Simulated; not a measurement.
# Angle-resolved view of bilayer T-MgBr2

Wanted: the bands by layer, the work function or ionisation potential, and valence spectra of bilayer T-MgBr2.

Program: an electronic-structure code. Level of theory: DFT, PBEsol, plane-wave PAW, default files, scalar-relativistic, in the first sound run; inputs show where later runs differ. Results are calculated unless marked as measured.

## (1) Set-up

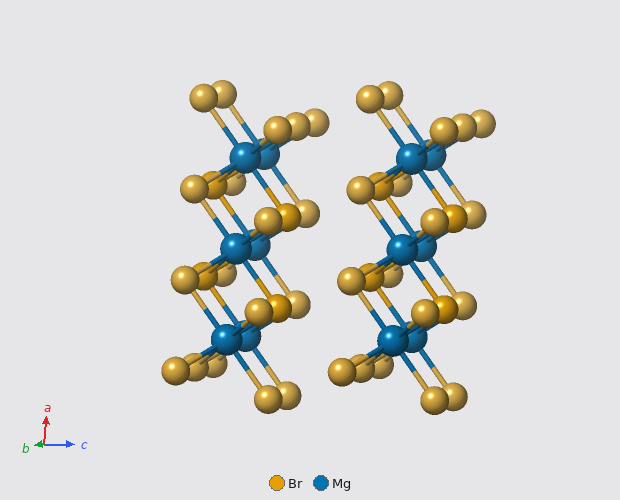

The starting structure, seen from the side, with the c axis across the page (bromine orange, magnesium blue). 2×1×1 cells are drawn. Some periodic images of atoms are drawn too.

The cell holds 6 atoms: 4 Br and 2 Mg. Cell: a = 3.810 Å, b = 3.810 Å, c = 24.390 Å, α = 90.0°, β = 90.0°, γ = 120.0°. It derives from MgBr2. How the cell was made: sheets cut from a layered crystal; 2 sheets. Regions: L1, 1 atom (1 Br); L2, 1 atom (1 Mg); L3, 1 atom (1 Br); rest, 3 atoms (2 Br and 1 Mg). Vacuum lies along c.

## (2) Relaxation

Levels and vacuum steps follow bond lengths, so the atoms are relaxed first. A dispersion term is on, which sets the spacing of the sheets.

File input.yaml:

```yaml
crystal:
  lattice:
    - [3.81, 0.0, 0.0]
    - [-1.905, 3.299556788, 0.0]
    - [0.0, 0.0, 24.39]
  atoms:
    - { symbol: Br, position: [0.333333333, 0.666666667, 0.692496925] }
    - { symbol: Mg, position: [0.0, 0.0, 0.628331283] }
    - { symbol: Br, position: [0.666666667, 0.333333333, 0.564165642] }
    - { symbol: Br, position: [0.333333333, 0.666666667, 0.435834358] }
    - { symbol: Mg, position: [0.0, 0.0, 0.371668717] }
    - { symbol: Br, position: [0.666666667, 0.333333333, 0.307503075] }
kpoints:
  mp_grid: { grid: [6, 6, 1] }
scf:
  occupations: { method: fermi_dirac, width: 0.02 }
  n_extra_bands: 8
hamiltonian:
  xc: pbesol
  pseudopotentials: { kind: paw }
  dispersion: d3bj
output:
  forces: true
  write_potential: true
  volumetric_format: []
relax:
  f_tol: 0.03
  max_steps: 45
```

Started as:

```
$ dft run input.yaml --threads 4 --pin off --max-ram 10240MiB --backend cpu --events-out ev --progress --plain --runs-dir out
```

Numbers of over 12 decimals in the logs are rounded to 6 here.

What it wrote:

```text
scf.n_extra_bands = 8 over 24 filled bands (N_el = 48.0): the run solves 32 bands
Engine: dft, aarch64-unknown-linux-gnu
Pseudopotentials: kind: paw
Pseudopotential: Br, paw, valence charge 7, recommended cutoff 420 eV (normal), Br.paw
Pseudopotential: Mg, paw, valence charge 10, recommended cutoff 420 eV (normal), Mg.paw
Functional definition: PBEsol
  exchange = pbesol_x
  correlation = pbesol_c
Crystal: 6 atoms, lattice volume = 306.614 Å³
Basis set: ecut = 420 eV, 5973 PW (Γ), exchange–correlation on 54×54×360 points (8 copies of the dense FFT grid, shifted against one another)
Bands: 32, of which v1, the nominal top of the filled ones, is band 24 counted from 1 (23 counted from 0)
Symmetry: 12 space group operations
Space group: P-3m1 (ITA 164), of the structure as read, at distance tolerance 6.7e-5 Å
k-points: 7 of 36
Non-local potential: Br, projectors of the file, l = 0: 2, l = 1: 2, l = 2: 2
Non-local potential: Mg, projectors of the file, l = 0: 3, l = 1: 2, l = 2: 1
PAW form: soft (Blöchl's): semilocal exchange-correlation on the pseudo side does not see the compensation charge
PAW frozen core: Br, regenerated for the run's functional, and the local potential with it (the file was generated under x = pbe(κ = 0.804, μ = 0.219515), c = pbe(β = 0.066725))
PAW frozen core: Mg, regenerated for the run's functional, and the local potential with it (the file was generated under x = pbe(κ = 0.804, μ = 0.219515), c = pbe(β = 0.066725))
PAW one-centre angular grid: Br, 110 points (default); XC on 64 Gauss nodes
PAW one-centre angular grid: Mg, 110 points (default); XC on 64 Gauss nodes
Initial density: superposition of atomic densities (neutral atoms: chi_scale 0, normalization atom), corrected by the library's trained network
Initial wavefunctions: pseudopotential atomic-orbital guess
Functional: x = pbesol(κ = 0.804, μ = 0.123457), c = pbesol(β = 0.046)
SCF iter   1: F=—  HF=-14780.092650 eV  |F-HF|=—  |Δ(HF+E_count)|=         —  Δρ=1.42e-3  dr2=6.59e-3  ethr=1.77e-3  ⟨swp⟩=13.9  Hψ=1490  notcnv=0
preconditioner: auto → Resta (q_TF=auto, 2.003 Å⁻¹)  ε∞=2.1  [insulator: Δε(μ)=4.398 eV  Ē_g=11.557 eV  σ=0.020 eV  W_gap=1.00  n_scr=44 (ndim 8)  ℏωp=12.0 eV  f_vac=0.480  D(μ)=0.00/eV (n_scr^D=0)  ε∞_Penn≈2.1  vacuum switching on, ρ_ref=9.7e-3 e/Å³]
SCF iter   2: F=—  HF=-14780.091495 eV  |F-HF|=—  |Δ(HF+E_count)|=   1.15e-3  Δρ=7.68e-4  dr2=2.90e-3  ethr=1.37e-5  ⟨swp⟩=3.0  Hψ=512  notcnv=0  defer=17
SCF iter   3: F=—  HF=-14780.091704 eV  |F-HF|=—  |Δ(HF+E_count)|=   2.09e-4  Δρ=3.78e-4  dr2=1.52e-3  ethr=6.04e-6  ⟨swp⟩=2.3  Hψ=352  notcnv=0  defer=17
SCF iter   4: F=—  HF=-14780.091299 eV  |F-HF|=—  |Δ(HF+E_count)|=   4.05e-4  Δρ=1.15e-4  dr2=7.11e-5  ethr=3.17e-6  ⟨swp⟩=2.0  Hψ=284  notcnv=0  defer=17
iter 5 did not close the SCF: its close was put off for the readings that it lacked (scf_convergence_deferred on its scf_iter line)
SCF iter   5: F=-14780.091294 eV  HF=-14780.091294 eV  |F-HF|=4.90e-7  |Δ(HF+E_count)|=   4.77e-6  Δρ=1.79e-5  dr2=1.55e-6  ethr=1.48e-7  ⟨swp⟩=2.0  Hψ=298  notcnv=0  defer=17
SCF iter   6: F=-14780.091295 eV  HF=-14780.091295 eV  |F-HF|=4.81e-8  |Δ(HF+E_count)|=   7.89e-7  Δρ=3.28e-6  dr2=3.78e-8  ethr=3.23e-9  ⟨swp⟩=9.0  Hψ=1710  notcnv=0
SCF 1 converged in 6 iterations: F = -14780.091295 eV  dr2 = 3.78e-8
  greatest PAW one-centre occupation: 1.000 electrons in one spin orbital (limit 2), on the Mg atom at site 4 (counted from 0), in its partial waves of l = 0
relax step   1: F+E_penalty+E_count = -14780.09129470 eV  Δ(F+E_penalty+E_count) = +0.000e0 eV  max|allowed force component| = 3.808e-1 eV/Å  Δτ_max = 0.0000 Å  (6 SCF iters, dr2 threshold 2.25e-5 eV, accepted)
Initial density: handed on by an earlier stage of this run
Initial wavefunctions: those handed on with the density
iter 1 solved again at ethr=1.40e-4 eV; its pass at ethr=3.10e-3 eV (dr2=6.72e-2 eV) is discarded
SCF iter   1: F=—  HF=-14780.126278 eV  |F-HF|=—  |Δ(HF+E_count)|=         —  Δρ=3.54e-3  dr2=8.16e-2  ethr=1.40e-4  ⟨swp⟩=2.0  Hψ=1007  notcnv=0  defer=22
eigensolver tolerance schedule calibrated: the retry pair's looser diagonalisation under-reported the residual by θ = 0.18 (0.13/decade); ethr = c·dr2/N_el runs at the constant in force after the calibration composes with the one it found (an armed cap, an earlier calibration), c = 5.8e-2
preconditioner: auto → Resta (q_TF=auto, 2.003 Å⁻¹)  ε∞=2.0  [insulator: Δε(μ)=4.772 eV  Ē_g=11.876 eV  σ=0.020 eV  W_gap=1.00  n_scr=44 (ndim 8)  ℏωp=12.0 eV  f_vac=0.497  D(μ)=0.00/eV (n_scr^D=0)  ε∞_Penn≈2.0  vacuum switching on, ρ_ref=1.0e-2 e/Å³]
SCF iter   2: F=—  HF=-14780.105789 eV  |F-HF|=—  |Δ(HF+E_count)|=   2.05e-2  Δρ=1.56e-3  dr2=7.40e-3  ethr=9.92e-5  ⟨swp⟩=3.1  Hψ=346  notcnv=0  defer=22
SCF iter   3: F=—  HF=-14780.104239 eV  |F-HF|=—  |Δ(HF+E_count)|=   1.55e-3  Δρ=5.74e-4  dr2=1.08e-3  ethr=9.00e-6  ⟨swp⟩=2.1  Hψ=353  notcnv=0  defer=22
SCF iter   4: F=—  HF=-14780.104186 eV  |F-HF|=—  |Δ(HF+E_count)|=   5.22e-5  Δρ=9.56e-5  dr2=8.26e-5  ethr=1.31e-6  ⟨swp⟩=2.0  Hψ=314  notcnv=0  defer=22
SCF iter   5: F=-14780.104177 eV  HF=-14780.104178 eV  |F-HF|=1.72e-6  |Δ(HF+E_count)|=   8.02e-6  Δρ=4.36e-5  dr2=8.80e-6  ethr=1.10e-8  ⟨swp⟩=12.9  Hψ=2162  notcnv=0
SCF 2 converged in 5 iterations: F = -14780.104177 eV  dr2 = 8.80e-6
relax step   2: F+E_penalty+E_count = -14780.10417663 eV  Δ(F+E_penalty+E_count) = -1.288e-2 eV  max|allowed force component| = 4.045e-1 eV/Å  Δτ_max = 0.1914 Å  (5 SCF iters, dr2 threshold 9.06e-6 eV, accepted)
SCF iter   1: F=—  HF=-14780.144682 eV  |F-HF|=—  |Δ(HF+E_count)|=         —  Δρ=3.36e-3  dr2=3.97e-2  ethr=1.79e-3  ⟨swp⟩=6.1  Hψ=814  notcnv=0  defer=5
preconditioner: auto → Resta (q_TF=auto, 2.003 Å⁻¹)  ε∞=2.0  [insulator: Δε(μ)=4.626 eV  Ē_g=11.780 eV  σ=0.020 eV  W_gap=1.00  n_scr=44 (ndim 8)  ℏωp=12.0 eV  f_vac=0.502  D(μ)=0.00/eV (n_scr^D=0)  ε∞_Penn≈2.0  vacuum switching on, ρ_ref=1.0e-2 e/Å³]
SCF iter   2: F=—  HF=-14780.141488 eV  |F-HF|=—  |Δ(HF+E_count)|=   3.19e-3  Δρ=1.68e-3  dr2=6.96e-3  ethr=8.28e-5  ⟨swp⟩=2.6  Hψ=399  notcnv=0  defer=21
SCF iter   3: F=—  HF=-14780.141939 eV  |F-HF|=—  |Δ(HF+E_count)|=   4.51e-4  Δρ=7.10e-4  dr2=1.53e-3  ethr=1.45e-5  ⟨swp⟩=2.7  Hψ=349  notcnv=0  defer=21
SCF iter   4: F=—  HF=-14780.142080 eV  |F-HF|=—  |Δ(HF+E_count)|=   1.40e-4  Δρ=9.30e-5  dr2=5.54e-5  ethr=3.19e-6  ⟨swp⟩=2.3  Hψ=303  notcnv=0  defer=21
SCF iter   5: F=-14780.142068 eV  HF=-14780.142068 eV  |F-HF|=4.95e-7  |Δ(HF+E_count)|=   1.13e-5  Δρ=4.01e-5  dr2=4.16e-6  ethr=2.13e-8  ⟨swp⟩=12.9  Hψ=2132  notcnv=0
SCF 3 converged in 5 iterations: F = -14780.142068 eV  dr2 = 4.16e-6
relax step   3: F+E_penalty+E_count = -14780.14206773 eV  Δ(F+E_penalty+E_count) = -3.789e-2 eV  max|allowed force component| = 6.803e-2 eV/Å  Δτ_max = 0.1707 Å  (5 SCF iters, dr2 threshold 1.02e-5 eV, accepted)
[...]
relax step   4: F+E_penalty+E_count = -14780.14690485 eV  Δ(F+E_penalty+E_count) = -4.837e-3 eV  max|allowed force component| = 1.711e-2 eV/Å  Δτ_max = 0.0425 Å  (6 SCF iters, accepted)
SCF iter   1: F=—  HF=-14780.148101 eV  |F-HF|=—  |Δ(HF+E_count)|=         —  Δρ=7.90e-4  dr2=1.79e-3  ethr=3.51e-5  ⟨swp⟩=6.1  Hψ=713  notcnv=0  defer=21
preconditioner: auto → Resta (q_TF=auto, 2.003 Å⁻¹)  ε∞=2.0  [insulator: Δε(μ)=4.645 eV  Ē_g=11.758 eV  σ=0.020 eV  W_gap=1.00  n_scr=44 (ndim 8)  ℏωp=12.0 eV  f_vac=0.495  D(μ)=0.00/eV (n_scr^D=0)  ε∞_Penn≈2.0  vacuum switching on, ρ_ref=1.0e-2 e/Å³]
SCF iter   2: F=—  HF=-14780.148056 eV  |F-HF|=—  |Δ(HF+E_count)|=   4.44e-5  Δρ=3.99e-4  dr2=3.91e-4  ethr=3.72e-6  ⟨swp⟩=2.1  Hψ=351  notcnv=0  defer=21
SCF iter   3: F=—  HF=-14780.148101 eV  |F-HF|=—  |Δ(HF+E_count)|=   4.48e-5  Δρ=1.40e-4  dr2=1.05e-4  ethr=8.15e-7  ⟨swp⟩=2.1  Hψ=263  notcnv=0  defer=21
SCF iter   4: F=—  HF=-14780.148094 eV  |F-HF|=—  |Δ(HF+E_count)|=   7.05e-6  Δρ=2.00e-5  dr2=5.91e-7  ethr=2.18e-7  ⟨swp⟩=2.4  Hψ=297  notcnv=0  defer=21
SCF iter   5: F=—  HF=-14780.148001 eV  |F-HF|=—  |Δ(HF+E_count)|=   9.30e-5  Δρ=6.36e-6  dr2=9.75e-8  ethr=2.08e-10  ⟨swp⟩=11.1  Hψ=1716  notcnv=0
SCF iter   6: F=-14780.148001 eV  HF=-14780.148001 eV  |F-HF|=1.96e-10  |Δ(HF+E_count)|=   3.30e-8  Δρ=8.40e-7  dr2=2.58e-9  ethr=2.03e-10  ⟨swp⟩=8.0  Hψ=1480  notcnv=0
SCF 5 converged in 6 iterations: F = -14780.148001 eV  dr2 = 2.58e-9
relax step   5: F+E_penalty+E_count = -14780.14800133 eV  Δ(F+E_penalty+E_count) = -1.096e-3 eV  max|allowed force component| = 9.256e-3 eV/Å  Δτ_max = 0.0328 Å  (6 SCF iters, accepted)
NSCF: frozen V_eff on 7 k-points
the band table was solved once a step of the walk had ended and its energy, with any forces and stress, was formed, with the checks that follow a solve (1446 applications of the Hamiltonian). They found nothing against the state; the energy, forces and stress were not computed again (output.eigenvalues in the input reference)
SCF converged after 6 iterations
Free energy (F): -14780.148001 eV
Harris-Foulkes:  -14780.148001 eV  (|F-HF|=1.96e-10)
Internal energy: -14780.148001 eV  (E = F + TS)
E sigma→0 (E₀):  -14780.148001 eV
Fermi energy:    0.111035 eV
--- Per-component energies (eV) ---
  E_band       = -1030.790290
  E_kinetic    = 688.993212
  E_local      = -23971.599288  (includes V_loc(G=0)·N_el)
  E_nonlocal   = 474.870699
  E_hartree    = 11185.711985
  E_xc         = -1105.834737
  E_vxc        = -492.775375  (∫ρ·V_xc dr)
  E_paw        = -9374.644248  (= ΣΔE_a)
  E_vpaw       = -101.704356  (= ΣTr[D̂ρ^β])
  E_aug_tail   = -0.000012  (compensation charges beyond the density's cutoff)
  E_ewald      = 7323.013904
  E_disp       = -1.146322  (pairwise vdW)
  E_core_change = 0.486806  (= ΣΔE_core)
  E_smearing   = -0.000000  (= −TS)
  E_closure    = 0.000000  (closes the sum)
  Σ components = -14780.148001   (vs F -14780.148001, Δ=0.00e0)
--- Forces (eV/Å), atoms counted from 1 ---
  atom   1  Br    -0.00000000     0.00000000    -0.00472502
  atom   2  Mg     0.00000000     0.00000000     0.00203829
  atom   3  Br     0.00000000    -0.00000000     0.00925637
  atom   4  Br     0.00000000     0.00000000    -0.00925637
  atom   5  Mg    -0.00000000    -0.00000000    -0.00203829
  atom   6  Br     0.00000000    -0.00000000     0.00472502
  max |Σ_I F_I| component: 1.84e-17 eV/Å
--- Band table (eV; the first three rows and the last of 7) ---
  k-point 0: bands = [... 20 lower, -2.2821, -2.2821, -2.2224, -2.2224, 2.4211, 3.0506, 3.7362, 3.7384, ... 4 higher]
  k-point 1: bands = [... 20 lower, -2.7141, -2.3944, -2.2987, -2.2588, 3.4115, 3.7431, 4.5695, 4.6020, ... 4 higher]
  k-point 2: bands = [... 20 lower, -2.7483, -2.6429, -2.5362, -2.5063, 3.4931, 3.7361, 4.3280, 4.6489, ... 4 higher]
  k-point 6: bands = [... 20 lower, -3.1186, -3.1186, -2.7059, -2.7059, 3.8996, 4.4490, 5.5518, 5.5518, ... 4 higher]
--- Relaxed structure (5 steps of the walk, 5 accepted, 0 SCFs on fresh bases) ---
  F+E_penalty+E_count = -14780.14800133 eV   max|allowed force component| = 9.256e-3 eV/Å
  atoms:
    - { symbol: Br, position: [0.333333, 0.666667, 0.685047] }
    - { symbol: Mg, position: [-2.2611798718967463e-18, 0, 0.623559] }
    - { symbol: Br, position: [0.666667, 0.333333, 0.562340] }
    - { symbol: Br, position: [0.333333, 0.666667, 0.437660] }
    - { symbol: Mg, position: [2.261179871896746e-18, 0, 0.376441] }
    - { symbol: Br, position: [0.666667, 0.333333, 0.314953] }
```

Wall time 4.5 s (4 threads of Arm Neoverse V2, shared host); peak memory 0.6 GiB; 17 s of CPU time.

Relaxation path:

```csv
step,energy less that of the first step (eV),largest force component (eV/Å)
1,0.0000,0.3808
2,-0.0129,0.4045
3,-0.0508,0.0680
4,-0.0556,0.0171
5,-0.0567,0.0093
```

Forces are held to the 12 operations that the run works with; a distortion that breaks them can't arise in this run.

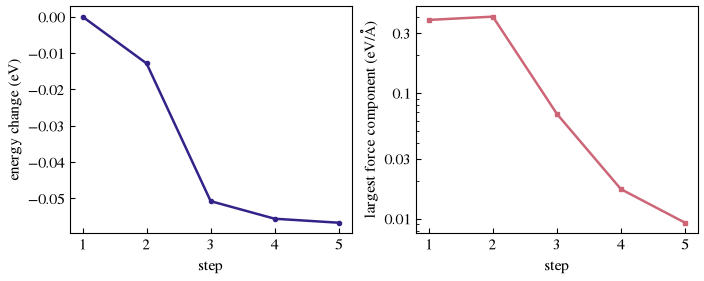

Energy and largest force along the relaxation.

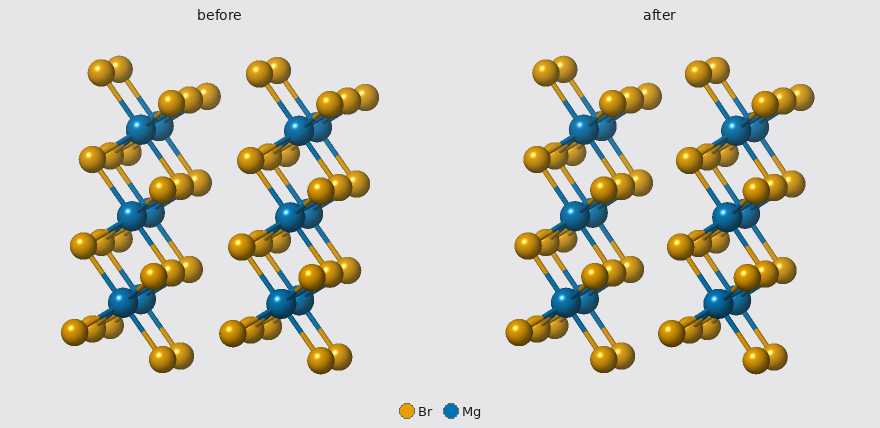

Before and after, at one scale.

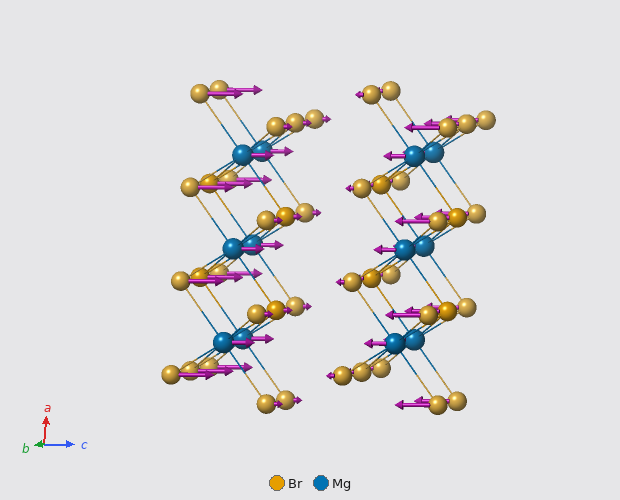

Displacements in the relaxation, exaggerated; the longest in the cell stands for 0.18 Å. 2×1×1 cells are drawn. Some periodic images of atoms are drawn too.

The atoms that moved most (Å):

| atom | dx | dy | dz | length |
| --- | --- | --- | --- | --- |
| Br6 | 0.000 | 0.000 | 0.182 | 0.182 |
| Br1 | 0.000 | 0.000 | -0.182 | 0.182 |
| Mg2 | 0.000 | 0.000 | -0.116 | 0.116 |
| Mg5 | 0.000 | 0.000 | 0.116 | 0.116 |
| Br3 | 0.000 | 0.000 | -0.045 | 0.045 |
| Br4 | 0.000 | 0.000 | 0.045 | 0.045 |

Final coordinates:

```cif
data_structure
_symmetry_space_group_name_H-M 'P 1'
_symmetry_Int_Tables_number 1
_cell_length_a 3.8100
_cell_length_b 3.8100
_cell_length_c 24.3900
_cell_angle_alpha 90.000
_cell_angle_beta 90.000
_cell_angle_gamma 120.000
_cell_volume 306.61
loop_
_atom_site_label
_atom_site_type_symbol
_atom_site_fract_x
_atom_site_fract_y
_atom_site_fract_z
_atom_site_occupancy
Br1 Br 0.33333 0.66667 0.68505 1
Mg2 Mg 0.00000 0.00000 0.62356 1
Br3 Br 0.66667 0.33333 0.56234 1
Br4 Br 0.33333 0.66667 0.43766 1
Mg5 Mg 0.00000 0.00000 0.37644 1
Br6 Br 0.66667 0.33333 0.31495 1
```

This step gave:

```
free energy                                                         : -14780.1480 eV
Fermi energy                                                        : 0.1110 eV
symmetry operations                                                 : 12
gap on the k-mesh                                                   : 4.643 eV
ionisation potential, upper face                                    : 7.335 eV
upper vacuum level less the lowest empty level (Kohn–Sham affinity) : 2.692 eV
ionisation potential, lower face                                    : 7.335 eV
```

The relaxation ends 9.5 meV an atom lower, with a largest force component of 0.0093 eV/Å.

(Continued in part 2 of 3.)

[Logs are printed without paths, hosts, clocks, repeated set-up lines and the standing remarks that a program may print on its own settings, such as how far it seeks lower states.]

[Hosts, paths, dates, database ids (printed as entryN), source tags and the programs' standing remarks are cut or masked in the printed files.]

[Maps of the electrostatic potential energy from the program leave out the sawtooth potential of an applied field or a dipole correction, so their vacuum need not be flat; work functions include it.]
